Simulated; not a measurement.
# CH5B2FO: one molecule under many settings, part 2 of 2

Gaussian basis; the settings change from run to run. Earlier steps stand in the parts before.

### Step 7. B2GP-PLYP/aug-cc-pVDZ

This run has multiplicity 3, high accuracy.

File in.yaml:

```yaml
crystal:
  periodic: [false, false, false]
  atoms:
    - {symbol: B, position_ang: [-0.229145, 0.976843, -0.344119]}
    - {symbol: C, position_ang: [0.533853, -0.376176, -0.267063]}
    - {symbol: B, position_ang: [-0.554756, -0.719330, 0.743810]}
    - {symbol: O, position_ang: [1.603078, -0.942890, -0.681717]}
    - {symbol: F, position_ang: [0.319406, 2.124615, 0.143767]}
    - {symbol: H, position_ang: [-0.995422, 1.027843, -1.274850]}
    - {symbol: H, position_ang: [-1.144709, 0.477291, 0.654559]}
    - {symbol: H, position_ang: [-0.107045, -0.837924, 1.855657]}
    - {symbol: H, position_ang: [-1.464166, -1.433886, 0.419240]}
    - {symbol: H, position_ang: [2.122107, -0.347485, -1.246385]}
basis:
  gaussian: {orbitals: aug-cc-pVDZ}
magnetization: {spin_polarized: true, initial_magnetization: 2}
hamiltonian: {xc: {name: B2GP-PLYP}}
accuracy: high
```

The run is started by

```sh
dft run in.yaml --threads 2 --pin off --events-out ev --progress --plain --max-ram 4352MiB
```

The program printed (excerpt; [...] marks lines left out):

```text
Functional definition: B2GP-PLYP
  name "B2GP-PLYP"
  cite "Karton, Tarnopolsky, Lamère, Schatz & Martin, J. Phys. Chem. A 112, 12868 (2008) doi:10.1021/jp801805p"
  cite "Becke, Phys. Rev. A 38, 3098 (1988) doi:10.1103/PhysRevA.38.3098"
  cite "Lee, Yang & Parr, Phys. Rev. B 37, 785 (1988) doi:10.1103/PhysRevB.37.785"
[...]
3134 factors; integrals over basis functions are off by at most 3.4e-9 eV
[...]
mean field -7216.16106177 eV, -265.1890277304 hartree, gradient 4.4e-8 eV, S^2 2.015995; 0 other end points of the search recorded, 0 dependent functions left out
5 core orbitals not correlated: weight in the atoms' cores, before any rotation towards them, 1.000 or more for the frozen orbitals, at most 0.000 for the correlated occupied ones
reference -7216.16109068 eV, -265.1890287928 hartree; 15, 13 occupied and 140, 142 virtual orbitals, 3134 factors
second order -22.39917033 eV of doubles, -0.00000000 eV of singles
Total energy: -7224.22479200 eV, -265.4853643505 hartree
```

It took 19 s on 2 threads of Arm Neoverse V2, shared host; peak memory 0.96 GiB.

⟨S²⟩ 2.016.

### Step 8. revPBE/def2-SVPD

This run has coordinates scaled by 1.25.

File in.yaml:

```yaml
crystal:
  periodic: [false, false, false]
  atoms:
    - {symbol: B, position_ang: [-0.286431, 1.221054, -0.430149]}
    - {symbol: C, position_ang: [0.667316, -0.470220, -0.333829]}
    - {symbol: B, position_ang: [-0.693444, -0.899163, 0.929763]}
    - {symbol: O, position_ang: [2.003847, -1.178613, -0.852146]}
    - {symbol: F, position_ang: [0.399258, 2.655769, 0.179709]}
    - {symbol: H, position_ang: [-1.244278, 1.284804, -1.593562]}
    - {symbol: H, position_ang: [-1.430886, 0.596613, 0.818199]}
    - {symbol: H, position_ang: [-0.133806, -1.047405, 2.319572]}
    - {symbol: H, position_ang: [-1.830207, -1.792358, 0.524050]}
    - {symbol: H, position_ang: [2.652634, -0.434356, -1.557981]}
basis:
  gaussian: {orbitals: def2-SVPD}
hamiltonian: {xc: {name: revPBE}}
```

Same command.

The program printed:

```text
Functional definition: revPBE
  name "revPBE"
  cite "Zhang & Yang, Phys. Rev. Lett. 80, 890 (1998) doi:10.1103/PhysRevLett.80.890"
  cite "Perdew, Burke & Ernzerhof, Phys. Rev. Lett. 77, 3865 (1996) doi:10.1103/PhysRevLett.77.3865"
  parameter kappa = 1.245
  parameter beta = 0.06672455060314922
  exchange = pbe_x(kappa = kappa, mu = beta*pi^2/3)
  correlation = pbe_c(beta = beta)
1177 factors; their error is unknown
mean field evaluation 1: about -7215.2078 eV, gradient 5.0e1 eV
mean field evaluation 2: about -7145.2571 eV, gradient 1.9e2 eV
mean field evaluation 4: about -7219.1365 eV, gradient 1.9e1 eV
mean field evaluation 8: about -7219.9979 eV, gradient 3.8e-1 eV
mean field evaluation 16: about -7219.9431 eV, gradient 1.3e-3 eV
mean field -7219.94313049 eV, -265.3280161923 hartree, gradient 7.6e-5 eV, S^2 0.000000; 0 other end points of the search recorded, 0 dependent functions left out
reference -7219.94319998 eV, -265.3280187460 hartree; 19, 19 occupied and 127, 127 virtual orbitals, 1177 factors
Total energy: -7219.94319998 eV, -265.3280187460 hartree
```

Wall time 1.6 s (2 threads of Arm Neoverse V2, shared host).

### Step 9. r2SCAN50/x2c-TZVPPall

This run has unrestricted orbitals, a point charge of 0.50 e beside it.

File in.yaml:

```yaml
crystal:
  periodic: [false, false, false]
  atoms:
    - {symbol: B, position_ang: [-0.229145, 0.976843, -0.344119]}
    - {symbol: C, position_ang: [0.533853, -0.376176, -0.267063]}
    - {symbol: B, position_ang: [-0.554756, -0.719330, 0.743810]}
    - {symbol: O, position_ang: [1.603078, -0.942890, -0.681717]}
    - {symbol: F, position_ang: [0.319406, 2.124615, 0.143767]}
    - {symbol: H, position_ang: [-0.995422, 1.027843, -1.274850]}
    - {symbol: H, position_ang: [-1.144709, 0.477291, 0.654559]}
    - {symbol: H, position_ang: [-0.107045, -0.837924, 1.855657]}
    - {symbol: H, position_ang: [-1.464166, -1.433886, 0.419240]}
    - {symbol: H, position_ang: [2.122107, -0.347485, -1.246385]}
basis:
  gaussian: {orbitals: x2c-TZVPPall, point_charges: [{charge: 0.50, position_ang: [6.362, -0.633, -0.368]}]}
magnetization: {spin_polarized: true, initial_magnetization: 0}
hamiltonian: {xc: {name: r2SCAN50}}
```

The command is unchanged.

The program printed (excerpt; [...] marks lines left out):

```text
Functional definition: r2SCAN50
  name "r2SCAN50"
  cite "Bursch, Neugebauer, Ehlert & Grimme, J. Chem. Phys. 156, 134105 (2022) doi:10.1063/5.0086040"
  cite "Furness, Kaplan, Ning, Perdew & Sun, J. Phys. Chem. Lett. 11, 8208 (2020) doi:10.1021/acs.jpclett.0c02405"
  cite "Furness, Kaplan, Ning, Perdew & Sun, J. Phys. Chem. Lett. 11, 9248 (2020) doi:10.1021/acs.jpclett.0c03077"
  parent r2scan
[...]
1288 factors; their error is unknown
[...]
mean field -7236.49378120 eV, -265.9362413873 hartree, gradient 2.1e-5 eV, S^2 0.000000; 0 other end points of the search recorded, 0 dependent functions left out
reference -7236.49379022 eV, -265.9362417190 hartree; 19, 19 occupied and 206, 206 virtual orbitals, 1288 factors
Total energy: -7236.49379022 eV, -265.9362417190 hartree
Relativity: scalar
```

Wall time 10 s (2 threads of Arm Neoverse V2, shared host); peak memory 0.66 GiB.

⟨S²⟩ 0.000.

### Step 10. B3LYP/def2-TZVP

Set apart from the defaults: charge +1, multiplicity 2, atoms shaken by 0.15 Å, D3(BJ) with three-body dispersion.

File in.yaml:

```yaml
crystal:
  periodic: [false, false, false]
  atoms:
    - {symbol: B, position_ang: [-0.163147, 1.034673, -0.272338]}
    - {symbol: C, position_ang: [0.601981, -0.408402, -0.386139]}
    - {symbol: B, position_ang: [-0.510694, -0.710047, 0.575271]}
    - {symbol: O, position_ang: [1.790831, -1.027955, -0.768994]}
    - {symbol: F, position_ang: [0.456108, 1.994032, 0.047051]}
    - {symbol: H, position_ang: [-1.209541, 1.234131, -1.053397]}
    - {symbol: H, position_ang: [-0.956400, 0.648418, 0.522144]}
    - {symbol: H, position_ang: [-0.029953, -0.788753, 1.787803]}
    - {symbol: H, position_ang: [-1.436442, -1.189423, 0.338221]}
    - {symbol: H, position_ang: [2.237883, -0.323084, -1.094212]}
basis:
  gaussian: {orbitals: def2-TZVP}
total_charge: 1
magnetization: {spin_polarized: true, initial_magnetization: 1}
hamiltonian: {xc: {name: B3LYP}, dispersion: d3bjatm}
output: {forces: true}
```

The command is unchanged.

The program printed (excerpt; [...] marks lines left out):

```text
Functional definition: B3LYP
  name "B3LYP"
  cite "Stephens, Devlin, Chabalowski & Frisch, J. Phys. Chem. 98, 11623 (1994) doi:10.1021/j100096a001"
  cite "Becke, Phys. Rev. A 38, 3098 (1988) doi:10.1103/PhysRevA.38.3098"
  cite "Lee, Yang & Parr, Phys. Rev. B 37, 785 (1988) doi:10.1103/PhysRevB.37.785"
  cite "Vosko, Wilk & Nusair, Can. J. Phys. 58, 1200 (1980) doi:10.1139/p80-159"
[...]
1045 factors; their error is unknown
[...]
mean field -7225.17746174 eV, -265.5203743176 hartree, gradient 1.7e-6 eV, S^2 0.768129; 6 other end points of the search recorded, 0 dependent functions left out
[...]
reference -7225.17770813 eV, -265.5203833724 hartree; 19, 18 occupied and 166, 167 virtual orbitals, 1045 factors
Total energy: -7225.47011708 eV, -265.5311292031 hartree
Atom 0 at    -0.163147     1.034673    -0.272338 Å, force    -4.209396    -5.420556    -3.436979 eV/Å
Atom 1 at     0.601981    -0.408402    -0.386139 Å, force     4.741486    -3.058349    -2.791464 eV/Å
Atom 2 at    -0.510694    -0.710047     0.575271 Å, force     3.033957     2.150919     4.305885 eV/Å
Atom 3 at     1.790831    -1.027955    -0.768994 Å, force    -7.829841    -0.487550     3.599788 eV/Å
Atom 4 at     0.456108     1.994032     0.047051 Å, force     4.932750     7.323874     2.486458 eV/Å
Atom 5 at    -1.209541     1.234131    -1.053397 Å, force     1.041065    -0.461135    -0.726623 eV/Å
Atom 6 at    -0.956400     0.648418     0.522144 Å, force    -1.391154    -1.262620     1.796734 eV/Å
Atom 7 at    -0.029953    -0.788753     1.787803 Å, force    -0.523573    -0.226145    -1.669544 eV/Å
Atom 8 at    -1.436442    -1.189423     0.338221 Å, force    -3.296406    -2.072168    -1.119373 eV/Å
Atom 9 at     2.237883    -0.323084    -1.094212 Å, force     3.501112     3.513731    -2.444881 eV/Å
Dipole moment:    -0.132132    -0.094091    -0.206437 e Å
```

Wall time 22 s (2 threads of Arm Neoverse V2, shared host); peak memory 0.62 GiB.

Largest force 9.174 eV/Å, ⟨S²⟩ 0.768.

### Step 11. All runs side by side

| level | charge | multiplicity | geometry | functions | energy (eV) | time |
| --- | --- | --- | --- | --- | --- | --- |
| B3LYP5/def2-TZVP | 0 | 1 | relaxed | 185 | -7233.978 | 2.4 s |
| HSE06/aug-pcseg-2 | 0 | 1 | relaxed, point charge | 345 | -7229.330 | 6.5 s |
| RPBE/aug-cc-pVTZ | -1 | 2 | relaxed | 345 | -7238.490 | 49 s |
| PBEsol/aug-cc-pVTZ | 0 | 1 | relaxed | 345 | -7202.289 | 5.5 s |
| PBE0-DH/def2-TZVPP | 0 | 1 | relaxed | 225 | -7229.417 | 17 s |
| B2GP-PLYP/aug-cc-pVDZ | 0 | 3 | relaxed | 160 | -7224.225 | 19 s |
| revPBE/def2-SVPD | 0 | 1 | scaled | 146 | -7219.943 | 1.6 s |
| r2SCAN50/x2c-TZVPPall | 0 | 1 | relaxed, point charge | 225 | -7236.494 | 10 s |
| B3LYP/def2-TZVP | 1 | 2 | shaken | 185 | -7225.470 | 22 s |

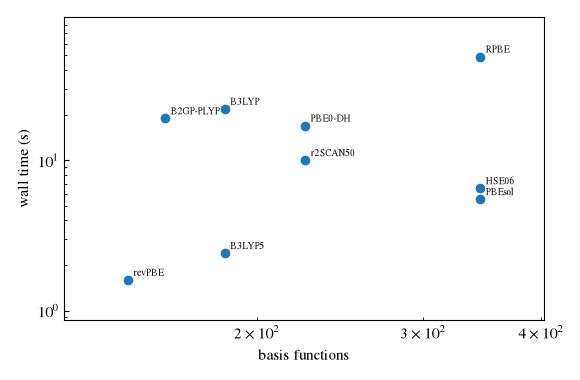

Wall time against the number of basis functions (shared host).

### Step 12. Outcome

What follows sums up all 2 parts.

| quantity | value |
| --- | --- |
| runs | 9 |
| quickest | revPBE/def2-SVPD, 1.6 s |
| slowest | RPBE/aug-cc-pVTZ, 49 s |
| spread of total energies, same state and geometry | 31.7 eV |

**Reading.** Run time spans a factor of 31, from revPBE/def2-SVPD to RPBE/aug-cc-pVTZ. The jobs differ in tasks and options as well as level. The totals spread over 32 eV; they can't be compared across methods or bases. At the PBE0-D4/def2-TZVP geometry and in the same state, runs without warnings or point charges leave forces up to 0.43 eV/Å (PBE0-DH/def2-TZVPP).
